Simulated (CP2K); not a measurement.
# C2H4O2 (glycolaldehyde), step by step

Aim: a series of 8 runs (HSE06/DZVP-MOLOPT-PBE0-GTH, UHSE06/DZVP-MOLOPT-PBE0-GTH) of C2H4O2. The setting varied is the cutoff. 

Program for the calculation: CP2K 2026.2.

8 further runs of the same task are left out: 8 set aside as unsound or not needed.

**Experimental background.**

Glycolaldehyde, HOCH₂–CHO, is held in its most stable form by an internal hydrogen bond from the hydroxyl group to the carbonyl oxygen, which closes a five-membered ring with a planar heavy-atom frame.

The geometry is probed most sharply by the rotational constants of four deuterated species, obtained by submillimetre-wave spectroscopy of the gas at room temperature and about 1.5 Pa. In the ground vibrational state, A, B and C are 17490.682, 6499.726 and 4882.948 MHz for CH₂OD–CHO; 16987.804, 6385.431 and 4843.812 MHz for CHDOH–CHO; 17150.997, 6362.875 and 4778.922 MHz for CH₂OH–CDO; and 15862.454, 6233.231 and 4663.584 MHz for CHDOH–CDO [1]. The fit uncertainties are about 0.0002 MHz or less [1]. The differences between the sets are isotopic, so each must be compared with a calculation using the matching masses. In the CHD species, either position of the deuterium gives the same constants, since the two forms are mirror images. Vibrational averaging separates all these constants from equilibrium ones by far more than the fit uncertainties, typically by up to about 1%.

The charge distribution is represented by a total dipole moment of 2.34 ± 0.01 D for the monomer, a microwave value quoted from earlier work [2].

The hydrogen bond shows directly in the O–H stretching fundamental, at 3549 cm⁻¹ in the infrared spectrum of the monomer cooled in a supersonic helium expansion [2]. At low concentration this is the only peak seen in that region, dimer peaks appearing at lower wavenumber as the concentration rises [2]. Anharmonicity places the fundamental roughly 5% below a harmonic wavenumber.

The soft motions of the ring are known from microwave estimates, also quoted from earlier work: 195 ± 30 cm⁻¹ for the puckering mode ν₁₈ (A″), 260 ± 40 cm⁻¹ for the hydrogen-bond breathing mode ν₁₂ (A′), and about 313 cm⁻¹ for ν₁₇ (A″), the mode closest to a hydrogen-bond libration [2]. The error ranges of the first two just overlap.

Sources

[1] "The submillimeter spectrum of deuterated glycolaldehydes" (2012, arXiv:1203.0899)
[2] "Molecular Recognition in Glycolaldehyde, the Simplest Sugar: Two Isolated Hydrogen Bonds Win Over One Cooperative Pair" (2012, doi:10.1002/open.201200031)

This is context; the session makes no direct comparison.

**1. Starting point**

C2H4O2 has 8 atoms, charge 0, and is taken as a singlet. SMILES: `O=CCO`. The shape is that of a PBE0-D4/def2-TZVP optimisation. This is one conformer, not always the lowest.

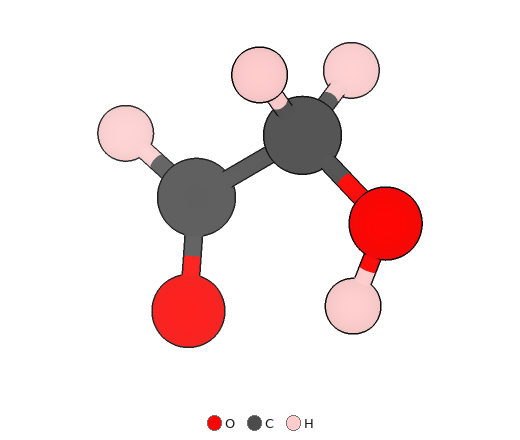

The structure, seen from a chosen angle (oxygen red, carbon dark grey, hydrogen pink).

**2. Energy and forces at HSE06/DZVP-MOLOPT-PBE0-GTH (core potential, admm exchange PBEX, admm type ADMM2) (run 1)**

Input file calc.inp:

```
&GLOBAL
    PROJECT_NAME calc
    RUN_TYPE ENERGY_FORCE
    PRINT_LEVEL MEDIUM
&END GLOBAL

&FORCE_EVAL
    METHOD Quickstep
    &DFT
        BASIS_SET_FILE_NAME BASIS_MOLOPT_UZH
        BASIS_SET_FILE_NAME BASIS_ADMM_UZH
        POTENTIAL_FILE_NAME POTENTIAL_UZH
        ! Quickstep
        &QS
            METHOD GPW
            EPS_DEFAULT 1.0E-10
        &END QS
        &MGRID
            CUTOFF 350
            REL_CUTOFF 50
            NGRIDS 4
        &END MGRID
        ! isolated system
        &POISSON
            PERIODIC NONE
            POISSON_SOLVER MULTIPOLE
        &END POISSON
        &SCF
            SCF_GUESS ATOMIC
            EPS_SCF 1.0E-06
            MAX_SCF 80
            ADDED_MOS 5
            &DIAGONALIZATION
                ALGORITHM STANDARD
            &END DIAGONALIZATION
            &MIXING
                METHOD DIRECT_P_MIXING
                ALPHA 0.4
            &END MIXING
        &END SCF
        ! exchange and correlation
        &XC
            &XC_FUNCTIONAL
                &HYB_GGA_XC_HSE06
                &END HYB_GGA_XC_HSE06
            &END XC_FUNCTIONAL
            ! exact exchange
            &HF
                FRACTION 0.25
                &SCREENING
                    EPS_SCHWARZ 1.0E-09
                &END SCREENING
                &INTERACTION_POTENTIAL
                    POTENTIAL_TYPE SHORTRANGE
                    OMEGA 0.11
                &END INTERACTION_POTENTIAL
                &MEMORY
                    MAX_MEMORY 1750
                &END MEMORY
            &END HF
        &END XC
        &AUXILIARY_DENSITY_MATRIX_METHOD
            ADMM_TYPE ADMM2
            EXCH_CORRECTION_FUNC PBEX
        &END AUXILIARY_DENSITY_MATRIX_METHOD
        ! extra output
        &PRINT
            &MOMENTS
                PERIODIC F
                REFERENCE COM
                MAX_MOMENT 1
            &END MOMENTS
            &MO ON
                ENERGIES T
                OCCUPATION_NUMBERS T
                NDIGITS 6
                &EACH
                    QS_SCF 0
                &END EACH
                ADD_LAST NUMERIC
            &END MO
            &HIRSHFELD OFF
            &END HIRSHFELD
        &END PRINT
    &END DFT
    &SUBSYS
        &CELL
            ABC 9.5 9 9.7
            PERIODIC NONE
        &END CELL
        &COORD
            O     -0.677400    -0.184900    -1.577900
            C      0.186000     0.292000    -0.889600
            C      0.244700     0.041200     0.584700
            O     -0.787900    -0.777200     1.017500
            H      0.977600     0.938900    -1.315800
            H      1.230800    -0.397100     0.808100
            H      0.225200     1.020400     1.089600
            H     -1.306900    -0.990500     0.227600
        &END COORD
        &TOPOLOGY
            &CENTER_COORDINATES
            &END CENTER_COORDINATES
        &END TOPOLOGY
        &KIND O
            BASIS_SET ORB DZVP-MOLOPT-PBE0-GTH-q6
            BASIS_SET AUX_FIT admm-dzp-q6
            POTENTIAL GTH-PBE0-q6
        &END KIND
        &KIND C
            BASIS_SET ORB DZVP-MOLOPT-PBE0-GTH-q4
            BASIS_SET AUX_FIT admm-dzp-q4
            POTENTIAL GTH-PBE0-q4
        &END KIND
        &KIND H
            BASIS_SET ORB DZVP-MOLOPT-PBE0-GTH-q1
            BASIS_SET AUX_FIT admm-dzp-q1
            POTENTIAL GTH-PBE0-q1
        &END KIND
    &END SUBSYS
    &PRINT
        &FORCES ON
        &END FORCES
    &END PRINT
&END FORCE_EVAL
```

Run with:

```sh
OMP_NUM_THREADS=2 cp2k.psmp -i calc.inp -o calc.out
```

What it wrote (excerpt; [...] marks lines left out):

```text
CP2K| version string:                                       CP2K version 2026.2
[...]
 GLOBAL| Method name                                                        CP2K
[...]
 GLOBAL| Run type                                                   ENERGY_FORCE
[...]
 DFT| Spin restricted Kohn-Sham (RKS) calculation                            RKS
 DFT| Multiplicity                                                             1
[...]
 DFT| Charge                                                                   0
[...]
 FUNCTIONAL| HYB_GGA_XC_HSE06:
[...]
 QS| Method:                                                                 GPW
[...]
 QS| Density cutoff [a.u.]:                                                175.0
[...]
 QS| Relative density cutoff [a.u.]:                                        25.0
[...]
                             - Atoms:                                          8
[...]
                             - Spherical basis functions:                     72
[...]
 Number of electrons:                                                         24
[...]
     1 P_Mix/Diag. 0.40E+00    2.2     1.10566462       -43.5082658184 -4.35E+01
[...]
    15 DIIS/Diag.  0.93E-06    1.8     0.00000086       -45.7445552824 -3.03E-12
  *** SCF run converged in    15 steps ***
[...]
  Overlap energy of the core charge distribution:               0.00000145728194
  Self energy of the core charge distribution:               -114.49284539073798
  Core Hamiltonian energy:                                     33.96926507560208
  Hartree energy:                                              46.65299015160199
  Exchange-correlation energy:                                 -9.69000399912838
  Hartree-Fock Exchange energy:                                -2.18396257696967
  Total energy:                                               -45.74455528235002
[...]
                     Mulliken Population Analysis
 #  Atom  Element  Kind  Atomic population                           Net charge
       1     O        1          6.319569                             -0.319569
       2     C        2          3.716869                              0.283131
       3     C        2          3.910543                              0.089457
       4     O        1          6.319095                             -0.319095
       5     H        3          0.990560                              0.009440
       6     H        3          0.960399                              0.039601
       7     H        3          0.960364                              0.039636
       8     H        3          0.822602                              0.177398
 # Total charge                             24.000000                 -0.000000
[...]
  Dipole moment [Debye]
    X=  0.2175133E+01 Y=  0.1510199E+01 Z=  0.1674786E+00  Total=      2.6532908
  Decoupling Energy:                                               0.0001496401
 ENERGY| Total FORCE_EVAL ( QS ) energy [hartree]            -45.744555282350710
 FORCES| Atomic forces [hartree/bohr]
 FORCES|   Atom     x               y               z               |f|
 FORCES|      1 -2.02828059E-02 -1.11021329E-02 -1.49665448E-02   2.75435480E-02
 FORCES|      2  2.02627608E-02  1.23568826E-02  9.95931167E-03   2.57382966E-02
 FORCES|      3  7.27198429E-03  5.12482498E-03 -1.32738234E-04   8.89737074E-03
 FORCES|      4 -5.72964377E-03 -5.38216874E-03  6.40509018E-03   1.01401054E-02
 FORCES|      5 -5.82141340E-04 -5.04217278E-04  3.98808853E-04   8.67278562E-04
 FORCES|      6  3.39729927E-04 -3.61065477E-04  6.72780184E-04   8.35713992E-04
 FORCES|      7 -1.46601892E-04  2.84529509E-04  8.39255910E-04   8.98220262E-04
 FORCES|      8 -1.80490794E-03 -6.95667069E-04 -3.01256443E-03   3.58011030E-03
 FORCES| Sum    -6.71625789E-04 -2.79014400E-04  1.63399286E-04
 FORCES| Total atomic force                                       7.45405636E-04
[...]
```

Wall time 31 s (2 threads of Arm Neoverse V2, shared host); peak memory 0.88 GiB.

**3. The doublet cation: energy and forces at UHSE06/DZVP-MOLOPT-PBE0-GTH (core potential, admm exchange PBEX, admm type ADMM2) (run 2)**

Input file molecule.inp:

```
&GLOBAL
  PROJECT molecule
  RUN_TYPE ENERGY_FORCE
  PRINT_LEVEL MEDIUM
&END GLOBAL

&FORCE_EVAL
  METHOD Quickstep
  &DFT
    BASIS_SET_FILE_NAME BASIS_MOLOPT_UZH
    BASIS_SET_FILE_NAME BASIS_ADMM_UZH
    POTENTIAL_FILE_NAME POTENTIAL_UZH
    CHARGE 1
    MULTIPLICITY 2
    UKS T
    # Quickstep
    &QS
      METHOD GPW
      EPS_DEFAULT 1.0E-10
    &END QS
    &MGRID
      CUTOFF 350
      REL_CUTOFF 50
      NGRIDS 4
    &END MGRID
    &POISSON
      PERIODIC NONE
      POISSON_SOLVER MULTIPOLE
    &END POISSON
    # self-consistent field
    &SCF
      SCF_GUESS ATOMIC
      EPS_SCF 1.0E-06
      MAX_SCF 30
      &OT
        MINIMIZER DIIS
        PRECONDITIONER FULL_ALL
      &END OT
      &OUTER_SCF
        EPS_SCF 1.0E-06
        MAX_SCF 8
      &END OUTER_SCF
    &END SCF
    # exchange and correlation
    &XC
      &XC_FUNCTIONAL
        &HYB_GGA_XC_HSE06
        &END HYB_GGA_XC_HSE06
      &END XC_FUNCTIONAL
      &HF
        FRACTION 0.25
        &SCREENING
          EPS_SCHWARZ 1.0E-09
        &END SCREENING
        &INTERACTION_POTENTIAL
          POTENTIAL_TYPE SHORTRANGE
          OMEGA 0.11
        &END INTERACTION_POTENTIAL
        &MEMORY
          MAX_MEMORY 1750
        &END MEMORY
      &END HF
    &END XC
    &AUXILIARY_DENSITY_MATRIX_METHOD
      ADMM_TYPE ADMM2
      EXCH_CORRECTION_FUNC PBEX
    &END AUXILIARY_DENSITY_MATRIX_METHOD
    &PRINT
      &MOMENTS
        PERIODIC F
        REFERENCE COM
        MAX_MOMENT 1
      &END MOMENTS
      &MO_CUBES
        NLUMO 1
        NHOMO -1
        WRITE_CUBE F
      &END MO_CUBES
      &HIRSHFELD OFF
      &END HIRSHFELD
    &END PRINT
  &END DFT
  &SUBSYS
    &CELL
      ABC 9.5 9 9.7
      PERIODIC NONE
    &END CELL
    &COORD
      O     -0.677400    -0.184900    -1.577900
      C      0.186000     0.292000    -0.889600
      C      0.244700     0.041200     0.584700
      O     -0.787900    -0.777200     1.017500
      H      0.977600     0.938900    -1.315800
      H      1.230800    -0.397100     0.808100
      H      0.225200     1.020400     1.089600
      H     -1.306900    -0.990500     0.227600
    &END COORD
    &TOPOLOGY
      &CENTER_COORDINATES
      &END CENTER_COORDINATES
    &END TOPOLOGY
    &KIND O
      BASIS_SET ORB DZVP-MOLOPT-PBE0-GTH-q6
      BASIS_SET AUX_FIT admm-dzp-q6
      POTENTIAL GTH-PBE0-q6
    &END KIND
    &KIND C
      BASIS_SET ORB DZVP-MOLOPT-PBE0-GTH-q4
      BASIS_SET AUX_FIT admm-dzp-q4
      POTENTIAL GTH-PBE0-q4
    &END KIND
    &KIND H
      BASIS_SET ORB DZVP-MOLOPT-PBE0-GTH-q1
      BASIS_SET AUX_FIT admm-dzp-q1
      POTENTIAL GTH-PBE0-q1
    &END KIND
  &END SUBSYS
  &PRINT
    &FORCES ON
    &END FORCES
  &END PRINT
&END FORCE_EVAL
```

Run with:

```sh
OMP_NUM_THREADS=2 cp2k.psmp -i molecule.inp -o molecule.out
```

What it wrote (excerpt; [...] marks lines left out):

```text
CP2K| version string:                                       CP2K version 2026.2
[...]
 GLOBAL| Method name                                                        CP2K
[...]
 GLOBAL| Run type                                                   ENERGY_FORCE
[...]
 DFT| Spin unrestricted (spin-polarized) Kohn-Sham calculation               UKS
 DFT| Multiplicity                                                             2
[...]
 DFT| Charge                                                                   1
[...]
 FUNCTIONAL| HYB_GGA_XC_HSE06:
[...]
 QS| Method:                                                                 GPW
[...]
 QS| Density cutoff [a.u.]:                                                175.0
[...]
 QS| Relative density cutoff [a.u.]:                                        25.0
[...]
                             - Atoms:                                          8
[...]
                             - Spherical basis functions:                     72
[...]
 Number of electrons:                                                         12
[...]
     1 OT DIIS     0.15E+00    3.8     0.09315942       -43.0634736004 -4.31E+01
[...]
     4 OT DIIS     0.15E+00    3.3     0.00000070       -45.3528619461  1.14E-09
  *** SCF run converged in     4 steps ***
[...]
  Overlap energy of the core charge distribution:               0.00000145728194
  Self energy of the core charge distribution:               -114.49284539073798
  Core Hamiltonian energy:                                     33.51287629702760
  Hartree energy:                                              47.09633737927286
  Exchange-correlation energy:                                 -9.37559459476153
  Hartree-Fock Exchange energy:                                -2.09363709414643
  Total energy:                                               -45.35286194606356
[...]
  Dipole moment [Debye]
    X=  0.2767356E+01 Y=  0.1919672E+01 Z= -0.5146687E+00  Total=      3.4070937
[...]
 HOMO - LUMO gap [eV] :    0.768050
[...]
 ENERGY| Total FORCE_EVAL ( QS ) energy [hartree]            -45.352861948455555
[...]
```

Run time: 2 min. Hardware: 2 threads of Arm Neoverse V2, shared host; peak memory 1.1 GiB.

Runs 3 to 4 aren't shown in full; the table further down has their settings and results.

**4. Energy and forces at HSE06/DZVP-MOLOPT-PBE0-GTH (core potential, admm exchange PBEX, admm type ADMM2) (run 5)**

Input file mol.inp:

```
&GLOBAL
  PROJECT mol
  RUN_TYPE ENERGY_FORCE
  PRINT_LEVEL MEDIUM
&END GLOBAL

&FORCE_EVAL
  METHOD Quickstep
  &DFT
    BASIS_SET_FILE_NAME BASIS_MOLOPT_UZH
    BASIS_SET_FILE_NAME BASIS_ADMM_UZH
    POTENTIAL_FILE_NAME POTENTIAL_UZH
    CHARGE 0
    MULTIPLICITY 1
    &QS
      METHOD GPW
      EPS_DEFAULT 1.0E-10
    &END QS
    &MGRID
      CUTOFF 600
      REL_CUTOFF 50
      NGRIDS 4
    &END MGRID
    &POISSON
      PERIODIC NONE
      POISSON_SOLVER MULTIPOLE
    &END POISSON
    &SCF
      SCF_GUESS ATOMIC
      EPS_SCF 1.0E-06
      MAX_SCF 80
      ADDED_MOS 5
      &DIAGONALIZATION
        ALGORITHM STANDARD
      &END DIAGONALIZATION
      &MIXING
        METHOD DIRECT_P_MIXING
        ALPHA 0.4
      &END MIXING
    &END SCF
    &XC
      &XC_FUNCTIONAL
        &HYB_GGA_XC_HSE06
        &END HYB_GGA_XC_HSE06
      &END XC_FUNCTIONAL
      &HF
        FRACTION 0.25
        &SCREENING
          EPS_SCHWARZ 1.0E-09
          SCREEN_ON_INITIAL_P F
        &END SCREENING
        &INTERACTION_POTENTIAL
          POTENTIAL_TYPE SHORTRANGE
          OMEGA 0.11
        &END INTERACTION_POTENTIAL
        &MEMORY
          MAX_MEMORY 1750
        &END MEMORY
      &END HF
    &END XC
    &AUXILIARY_DENSITY_MATRIX_METHOD
      ADMM_TYPE ADMM2
      EXCH_CORRECTION_FUNC PBEX
    &END AUXILIARY_DENSITY_MATRIX_METHOD
    &PRINT
      &MOMENTS
        PERIODIC F
        REFERENCE COM
        MAX_MOMENT 1
      &END MOMENTS
      &MO ON
        ENERGIES T
        OCCUPATION_NUMBERS T
        NDIGITS 6
        &EACH
          QS_SCF 0
        &END EACH
        ADD_LAST NUMERIC
      &END MO
      &HIRSHFELD OFF
      &END HIRSHFELD
    &END PRINT
  &END DFT
  &SUBSYS
    &CELL
      ABC [angstrom] 9.5 9 9.7
      PERIODIC NONE
    &END CELL
    &COORD
      O     -0.677400    -0.184900    -1.577900
      C      0.186000     0.292000    -0.889600
      C      0.244700     0.041200     0.584700
      O     -0.787900    -0.777200     1.017500
      H      0.977600     0.938900    -1.315800
      H      1.230800    -0.397100     0.808100
      H      0.225200     1.020400     1.089600
      H     -1.306900    -0.990500     0.227600
    &END COORD
    &TOPOLOGY
      &CENTER_COORDINATES
      &END CENTER_COORDINATES
    &END TOPOLOGY
    &KIND O
      BASIS_SET ORB DZVP-MOLOPT-PBE0-GTH-q6
      BASIS_SET AUX_FIT admm-dzp-q6
      POTENTIAL GTH-PBE0-q6
    &END KIND
    &KIND C
      BASIS_SET ORB DZVP-MOLOPT-PBE0-GTH-q4
      BASIS_SET AUX_FIT admm-dzp-q4
      POTENTIAL GTH-PBE0-q4
    &END KIND
    &KIND H
      BASIS_SET ORB DZVP-MOLOPT-PBE0-GTH-q1
      BASIS_SET AUX_FIT admm-dzp-q1
      POTENTIAL GTH-PBE0-q1
    &END KIND
  &END SUBSYS
  &PRINT
    &FORCES ON
    &END FORCES
  &END PRINT
&END FORCE_EVAL
```

Run with:

```sh
OMP_NUM_THREADS=2 cp2k.psmp -i mol.inp > mol.out 2>&1
```

What it wrote (excerpt; [...] marks lines left out):

```text
CP2K| version string:                                       CP2K version 2026.2
[...]
 GLOBAL| Method name                                                        CP2K
[...]
 GLOBAL| Run type                                                   ENERGY_FORCE
[...]
 DFT| Spin restricted Kohn-Sham (RKS) calculation                            RKS
 DFT| Multiplicity                                                             1
[...]
 DFT| Charge                                                                   0
[...]
 FUNCTIONAL| HYB_GGA_XC_HSE06:
[...]
 QS| Method:                                                                 GPW
[...]
 QS| Density cutoff [a.u.]:                                                300.0
[...]
 QS| Relative density cutoff [a.u.]:                                        25.0
[...]
                             - Atoms:                                          8
[...]
                             - Spherical basis functions:                     72
[...]
 Number of electrons:                                                         24
[...]
     1 P_Mix/Diag. 0.40E+00    4.0     1.10568589       -43.5082174599 -4.35E+01
[...]
    15 DIIS/Diag.  0.93E-06    3.7     0.00000086       -45.7445885987 -2.66E-12
  *** SCF run converged in    15 steps ***
[...]
  Overlap energy of the core charge distribution:               0.00000145728194
  Self energy of the core charge distribution:               -114.49284539073798
  Core Hamiltonian energy:                                     33.96938649174952
  Hartree energy:                                              46.65287010637343
  Exchange-correlation energy:                                 -9.69004492287024
  Hartree-Fock Exchange energy:                                -2.18395634044682
  Total energy:                                               -45.74458859865015
[...]
  Dipole moment [Debye]
    X=  0.2175064E+01 Y=  0.1510351E+01 Z=  0.1669725E+00  Total=      2.6532892
  Decoupling Energy:                                               0.0001497120
 ENERGY| Total FORCE_EVAL ( QS ) energy [hartree]            -45.744588598650914
[...]
```

It took 62 s on 2 threads of Arm Neoverse V2, shared host; peak memory 1.5 GiB.

Runs 6 to 7 aren't shown in full; the table further down has their settings and results.

[end of part 1 of 2]
